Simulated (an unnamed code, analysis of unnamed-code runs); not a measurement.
## Migration in Y4S3N2 (C2/m): V_S hop (3.8 Å), charge +2

Wanted: path and barrier of a jump of S in Y4S3N2 (C2/m) at charge +2. The case: V_S hop (3.8 Å), in a cell of 54 host atoms with 1 S taken out.

Method: plane-wave PAW DFT, PBEsol; nudged elastic band between two relaxed defect structures at fixed charge in a uniform background, in the unnamed code.

### Step 1. Starting point

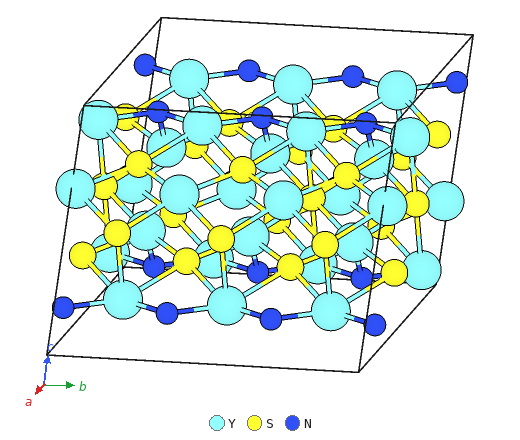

The starting structure, seen slightly off an axis (yttrium teal, sulfur yellow, nitrogen blue). Some periodic images of atoms are drawn too.

The cell holds 53 atoms: 24 Y, 17 S and 12 N. Cell: a = 12.778 Å, b = 11.374 Å, c = 9.763 Å, α = 90.0°, β = 128.5°, γ = 90.0°. It derives from Y4S3N2 (space group C2/m). Nearest the centre at fractional (0.500, 0.667, 0.000): S45 at 1.90 Å, Y40 at 2.02 Å, Y43 at 2.02 Å, N52 at 2.78 Å, N51 at 2.78 Å, S49 at 3.29 Å, S46 at 3.29 Å, Y22 at 3.42 Å. The cell carries charge +2.

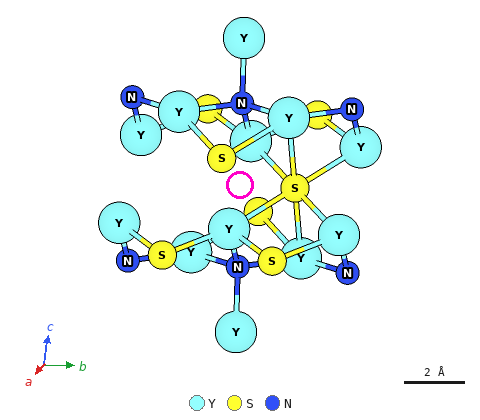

The atoms within 5 Å of the centre. A ring marks the middle of the ideal hop wherever no atom is near it.

As a file:

```xyz
53
Lattice="12.7781 0.0000 -0.0248 0.0000 11.3745 0.0000 -6.0606 0.0000 7.6537" Properties=species:S:1:pos:R:3 pbc="T T T"
Y    -0.6153    1.8957    4.9602
Y     5.7738    0.0000    4.9478
Y     0.9438    0.0000    2.6811
Y     7.3328    1.8957    2.6687
Y     4.6955    0.0000    1.0893
Y    11.0845    1.8957    1.0769
Y    -4.3670    1.8957    6.5520
Y     2.0220    0.0000    6.5396
S     0.0000    0.0000    0.0000
S     6.3891    1.8957   -0.0124
S    -2.5264    0.0000    5.9982
S     3.8626    1.8957    5.9858
S     2.8549    1.8957    1.6431
S     9.2440    0.0000    1.6307
N    -0.3467    1.8957    2.7567
N     6.0423    0.0000    2.7443
N     0.6752    0.0000    4.8846
N     7.0643    1.8957    4.8722
Y    -0.6153    5.6872    4.9602
Y     5.7738    3.7915    4.9478
Y     0.9438    3.7915    2.6811
Y     7.3328    5.6872    2.6687
Y     4.6955    3.7915    1.0893
Y    11.0845    5.6872    1.0769
Y    -4.3670    5.6872    6.5520
Y     2.0220    3.7915    6.5396
S     0.0000    3.7915    0.0000
S    -2.5264    3.7915    5.9982
S     3.8626    5.6872    5.9858
S     2.8549    5.6872    1.6431
S     9.2440    3.7915    1.6307
N    -0.3467    5.6872    2.7567
N     6.0423    3.7915    2.7443
N     0.6752    3.7915    4.8846
N     7.0643    5.6872    4.8722
Y    -0.6153    9.4787    4.9602
Y     5.7738    7.5830    4.9478
Y     0.9438    7.5830    2.6811
Y     7.3328    9.4787    2.6687
Y     4.6955    7.5830    1.0893
Y    11.0845    9.4787    1.0769
Y    -4.3670    9.4787    6.5520
Y     2.0220    7.5830    6.5396
S     0.0000    7.5830    0.0000
S     6.3891    9.4787   -0.0124
S    -2.5264    7.5830    5.9982
S     3.8626    9.4787    5.9858
S     2.8549    9.4787    1.6431
S     9.2440    7.5830    1.6307
N    -0.3467    9.4787    2.7567
N     6.0423    7.5830    2.7443
N     0.6752    7.5830    4.8846
N     7.0643    9.4787    4.8722
```

The cell's shortest repeat is 9.8 Å.

### Step 2. Relaxation of the start point, charge +2

A barrier is counted from a minimum, so both ends are relaxed first. Small random displacements break the symmetry of the ideal sites, so that the defect can distort if it gains by it. The charge of +2 is set by the electron count, and a uniform background keeps the cell neutral.

qp2.start/input.yaml

```yaml
crystal:
  lattice:
    - [12.77813411, 0.0, -0.02476517]
    - [0.0, 11.37446657, 0.0]
    - [-6.06062451, 0.0, 7.65368011]
  atoms:
    - { symbol: "Y", position: [0.25962613, 0.16666667, 0.64891759] }
    - { symbol: "Y", position: [0.75962613, 0.0, 0.64891759] }
    - { symbol: "Y", position: [0.24037387, 0.0, 0.35108241] }
    - { symbol: "Y", position: [0.74037387, 0.16666667, 0.35108241] }
    - { symbol: "Y", position: [0.43563346, 0.0, 0.14373378] }
    - { symbol: "Y", position: [0.93563346, 0.16666667, 0.14373378] }
    - { symbol: "Y", position: [0.06436654, 0.16666667, 0.85626622] }
    - { symbol: "Y", position: [0.56436654, 0.0, 0.85626622] }
    - { symbol: S, position: [0.0, 0.0, 0.0] }
    - { symbol: S, position: [0.5, 0.16666667, 0.0] }
    - { symbol: S, position: [0.17425595, 0.0, 0.78426088] }
    - { symbol: S, position: [0.67425595, 0.16666667, 0.78426088] }
    - { symbol: S, position: [0.32574405, 0.16666667, 0.21573912] }
    - { symbol: S, position: [0.82574405, 0.0, 0.21573912] }
    - { symbol: "N", position: [0.14391518, 0.16666667, 0.36064226] }
    - { symbol: "N", position: [0.64391518, 0.0, 0.36064226] }
    - { symbol: "N", position: [0.35608482, 0.0, 0.63935774] }
    - { symbol: "N", position: [0.85608482, 0.16666667, 0.63935774] }
    - { symbol: "Y", position: [0.25962613, 0.5, 0.64891759] }
    - { symbol: "Y", position: [0.75962613, 0.33333333, 0.64891759] }
    - { symbol: "Y", position: [0.24037387, 0.33333333, 0.35108241] }
    - { symbol: "Y", position: [0.74037387, 0.5, 0.35108241] }
    - { symbol: "Y", position: [0.43563346, 0.33333333, 0.14373378] }
    - { symbol: "Y", position: [0.93563346, 0.5, 0.14373378] }
    - { symbol: "Y", position: [0.06436654, 0.5, 0.85626622] }
    - { symbol: "Y", position: [0.56436654, 0.33333333, 0.85626622] }
    - { symbol: S, position: [0.0, 0.33333333, 0.0] }
    - { symbol: S, position: [0.17425595, 0.33333333, 0.78426088] }
    - { symbol: S, position: [0.67425595, 0.5, 0.78426088] }
    - { symbol: S, position: [0.32574405, 0.5, 0.21573912] }
    - { symbol: S, position: [0.82574405, 0.33333333, 0.21573912] }
    - { symbol: "N", position: [0.14391518, 0.5, 0.36064226] }
    - { symbol: "N", position: [0.64391518, 0.33333333, 0.36064226] }
    - { symbol: "N", position: [0.35608482, 0.33333333, 0.63935774] }
    - { symbol: "N", position: [0.85608482, 0.5, 0.63935774] }
    - { symbol: "Y", position: [0.25962613, 0.83333333, 0.64891759] }
    - { symbol: "Y", position: [0.75962613, 0.66666667, 0.64891759] }
    - { symbol: "Y", position: [0.24037387, 0.66666667, 0.35108241] }
    - { symbol: "Y", position: [0.74037387, 0.83333333, 0.35108241] }
    - { symbol: "Y", position: [0.43563346, 0.66666667, 0.14373378] }
    - { symbol: "Y", position: [0.93563346, 0.83333333, 0.14373378] }
    - { symbol: "Y", position: [0.06436654, 0.83333333, 0.85626622] }
    - { symbol: "Y", position: [0.56436654, 0.66666667, 0.85626622] }
    - { symbol: S, position: [0.0, 0.66666667, 0.0] }
    - { symbol: S, position: [0.5, 0.83333333, 0.0] }
    - { symbol: S, position: [0.17425595, 0.66666667, 0.78426088] }
    - { symbol: S, position: [0.67425595, 0.83333333, 0.78426088] }
    - { symbol: S, position: [0.32574405, 0.83333333, 0.21573912] }
    - { symbol: S, position: [0.82574405, 0.66666667, 0.21573912] }
    - { symbol: "N", position: [0.14391518, 0.83333333, 0.36064226] }
    - { symbol: "N", position: [0.64391518, 0.66666667, 0.36064226] }
    - { symbol: "N", position: [0.35608482, 0.66666667, 0.63935774] }
    - { symbol: "N", position: [0.85608482, 0.83333333, 0.63935774] }
total_charge: 2
basis:
  ecutwfc: 420
  xc_grid: 2
hamiltonian:
  xc: pbesol
kpoints:
  mp_grid: { grid: [1, 1, 1], shift: [0.25, 0.25, 0.25] }
scf:
  occupations: { method: fixed }
  max_iter: 100
output:
  forces: true
relax:
  f_tol: 0.02
  max_steps: 70
  random_displacement: { amplitude: 0.03, seed: 5947 }
```

On the command line:

```sh
$ dft run input.yaml --threads 32 --pin off --max-ram 84787MiB --backend cuda --events-out ev --progress --plain --runs-dir out --max-vram 78GiB
```

Numbers of over 12 decimals in the logs are rounded to 6 here.

Log:

```text
[... repeated set-up lines and file paths are left out, and long positions are rounded to six places ...]
The last accepted step is kept in <dir> (removed where the run ends without a failure and the disk answers)
Engine: dft, aarch64-unknown-linux-gnu
Pseudopotentials: kind: paw
Pseudopotential: Y, paw, valence charge 11, recommended cutoff 420 eV (normal), Y.paw
Pseudopotential: S, paw, valence charge 6, recommended cutoff 420 eV (normal), S.paw
Pseudopotential: N, paw, valence charge 5, recommended cutoff 420 eV (normal), N.paw
Functional definition: PBEsol
  exchange = pbesol_x
  correlation = pbesol_c
[...]
Crystal: 53 atoms, lattice volume = 1110.713 Å³
Basis set: ecut = 420 eV, 21699 PW (Γ), exchange–correlation on 180×160×144 points (8 copies of the dense FFT grid, shifted against one another)
Bands: 265, of which v1, the nominal top of the filled ones, is band 212 counted from 1 (211 counted from 0)
Symmetry: 1 space group operations
k-points: 1
Non-local potential: Y, projectors of the file, l = 0: 3, l = 1: 2, l = 2: 2, l = 3: 1
Non-local potential: S, projectors of the file, l = 0: 2, l = 1: 2, l = 2: 2
Non-local potential: N, projectors of the file, l = 0: 2, l = 1: 2, l = 2: 1
PAW form: soft (Blöchl's): semilocal exchange-correlation on the pseudo side does not see the compensation charge
PAW frozen core: Y, regenerated for the run's functional, and the local potential with it (the file was generated under x = pbe(κ = 0.804, μ = 0.219515), c = pbe(β = 0.066725))
PAW frozen core: S, regenerated for the run's functional, and the local potential with it (the file was generated under x = pbe(κ = 0.804, μ = 0.219515), c = pbe(β = 0.066725))
PAW frozen core: N, regenerated for the run's functional, and the local potential with it (the file was generated under x = pbe(κ = 0.804, μ = 0.219515), c = pbe(β = 0.066725))
PAW one-centre angular grid: Y, 590 points (default); XC on 64 Gauss nodes
PAW one-centre angular grid: S, 110 points (default); XC on 64 Gauss nodes
PAW one-centre angular grid: N, 110 points (default); XC on 64 Gauss nodes
Initial density: superposition of atomic densities (neutral atoms scaled as one to the charged cell's electrons: chi_scale 0, normalization atom), corrected by the library's trained network
Initial wavefunctions: pseudopotential atomic-orbital guess
[...]
Functional: x = pbesol(κ = 0.804, μ = 0.123457), c = pbesol(β = 0.046)
SCF iter   1: F=—  HF=-110789.404150 eV  |F-HF|=—  |Δ(HF+E_count)|=         —  Δρ=7.75e-3  dr2=3.79e0  ethr=1.77e-3  ⟨swp⟩=4.0  Hψ=747  notcnv=0  defer=51
preconditioner: auto → Resta (q_TF=auto, 2.324 Å⁻¹)  ε∞=3.2  [insulator: Δε(μ)=1.044 eV  Ē_g=14.598 eV  n_scr=240 (ndim 8)  ℏωp=21.6 eV  f_vac=0.036  ε∞_Penn≈3.2]
SCF iter   2: F=—  HF=-110788.620747 eV  |F-HF|=—  |Δ(HF+E_count)|=   7.83e-1  Δρ=3.97e-3  dr2=4.36e-1  ethr=8.94e-4  ⟨swp⟩=3.0  Hψ=360  notcnv=0  defer=51
[...]
SCF iter   9: F=-110788.492818 eV  HF=-110788.492823 eV  |F-HF|=4.26e-6  |Δ(HF+E_count)|=   5.38e-6  Δρ=2.04e-5  dr2=6.89e-6  ethr=2.36e-9  ⟨swp⟩=4.0  Hψ=717  notcnv=0
SCF 1 converged in 9 iterations: F = -110788.492818 eV  dr2 = 6.89e-6
  greatest PAW one-centre occupation: 0.993 electrons in one spin orbital (limit 2), on the Y atom at site 18 (counted from 0), in its partial waves of l = 0
relax step   1: F+E_penalty+E_count = -110788.49281843 eV  Δ(F+E_penalty+E_count) = +0.000e0 eV  max|allowed force component| = 1.884e0 eV/Å  Δτ_max = 0.0000 Å  (9 SCF iters, dr2 threshold 1.00e-5 eV, accepted)
[... the SCF cycles and remarks between the steps are left out from here to the last step ...]
relax step   2: F+E_penalty+E_count = -110789.51036785 eV  Δ(F+E_penalty+E_count) = -1.018e0 eV  max|allowed force component| = 5.162e-1 eV/Å  Δτ_max = 0.1948 Å  (7 SCF iters, dr2 threshold 1.00e-4 eV, accepted)
relax step   3: F+E_penalty+E_count = -110789.68772025 eV  Δ(F+E_penalty+E_count) = -1.774e-1 eV  max|allowed force component| = 1.195e-1 eV/Å  Δτ_max = 0.1575 Å  (7 SCF iters, dr2 threshold 1.67e-5 eV, accepted)
relax step   4: F+E_penalty+E_count = -110789.71114554 eV  Δ(F+E_penalty+E_count) = -2.343e-2 eV  max|allowed force component| = 2.484e-2 eV/Å  Δτ_max = 0.0463 Å  (7 SCF iters, dr2 threshold 8.93e-7 eV, accepted)
[...]
SCF 5 converged in 7 iterations: F = -110789.711832 eV  dr2 = 6.09e-8
[...]
relax step   5: F+E_penalty+E_count = -110789.71183185 eV  Δ(F+E_penalty+E_count) = -6.863e-4 eV  max|allowed force component| = 1.046e-2 eV/Å  Δτ_max = 0.0057 Å  (7 SCF iters, accepted)
SCF converged after 7 iterations
[...]
atom  51  N      0.00025164     0.00309316     0.00138137
  atom  52  N      0.00025510     0.00184745     0.00095440
  [... 1 atom left out ...]
  max |Σ_I F_I| component: 3.94e-5 eV/Å
--- Relaxed structure (5 steps of the walk, 5 accepted, 0 SCFs on fresh bases) ---
  F+E_penalty+E_count = -110789.71183185 eV   max|allowed force component| = 1.046e-2 eV/Å
  atoms:
    - { symbol: Y, position: [0.259611, 0.167094, 0.654397] }
    - { symbol: Y, position: [0.759270, 7.960181222881261e-5, 0.642622] }
    [... 16 atoms left out ...]
    - { symbol: Y, position: [0.248241, 0.499968, 0.637896] }
    [... 16 atoms left out ...]
    - { symbol: Y, position: [0.259607, 0.832894, 0.654349] }
    [... 2 atoms left out ...]
    - { symbol: Y, position: [0.740413, 0.832628, 0.345575] }
    - { symbol: Y, position: [0.431012, 0.675098, 0.154906] }
    [... 2 atoms left out ...]
    - { symbol: Y, position: [0.569037, 0.675225, 0.845453] }
    [... 1 atom left out ...]
    - { symbol: S, position: [0.499966, 0.829270, -2.2282546760645427e-5] }
    - { symbol: S, position: [0.185235, 0.664300, 0.800346] }
    [... 2 atoms left out ...]
    - { symbol: S, position: [0.815384, 0.664330, 0.200382] }
    [... 1 atom left out ...]
    - { symbol: N, position: [0.642653, 0.660338, 0.351312] }
    - { symbol: N, position: [0.357351, 0.660351, 0.648647] }
    [... 1 atom left out ...]
```

It took 2.9 s on 1 × NVIDIA GB200 with 32 threads of Arm Neoverse V2, shared host; peak memory 1.4 GiB.

Relaxation path:

| step | energy less that of the first step (eV) | largest force component (eV/Å) |
| --- | --- | --- |
| 1 | 0.0000 | 1.8839 |
| 2 | -1.0176 | 0.5162 |
| 3 | -1.1949 | 0.1195 |
| 4 | -1.2183 | 0.0248 |
| 5 | -1.2190 | 0.0105 |

The atoms that moved most (Å, from the sites as typed, ahead of the random displacement):

| atom | dx | dy | dz | length |
| --- | --- | --- | --- | --- |
| Y40 | -0.127 | 0.097 | 0.086 | 0.181 |
| Y23 | -0.126 | -0.099 | 0.083 | 0.180 |
| Y26 | 0.126 | -0.096 | -0.085 | 0.180 |
| Y43 | 0.125 | 0.098 | -0.083 | 0.180 |
| S46 | 0.043 | -0.026 | 0.123 | 0.133 |
| S31 | -0.043 | 0.025 | -0.122 | 0.132 |
| S49 | -0.039 | -0.025 | -0.117 | 0.126 |
| S28 | 0.039 | 0.024 | 0.117 | 0.126 |

Neighbours of S45 at the end:

| atom | distance (Å) |
| --- | --- |
| Y43 | 2.790 |
| Y5 | 2.790 |
| Y40 | 2.792 |
| Y8 | 2.793 |
| Y36 | 2.815 |
| Y39 | 2.815 |
| N52 | 3.316 |
| N51 | 3.316 |
| N16 | 3.348 |
| N17 | 3.348 |

Read from the output:

- free energy: -110789.7118 eV
- r.m.s. move of the farther half of the atoms: 0.05913 Å
- largest move from the ideal geometry of this structure, a common shift of the far atoms taken out: 0.1820 Å

The relaxation gained 1.219 eV and ended with a largest force component of 0.010 eV/Å.

[end of part 1 of 6]

[Logs are printed without paths, hosts, clocks, repeated set-up lines and the standing remarks that a program may print on its own settings, such as how far it seeks lower states.]

[Hosts, paths, dates, database ids (printed as entryN), source tags and the programs' standing remarks are cut or masked in the printed files.]
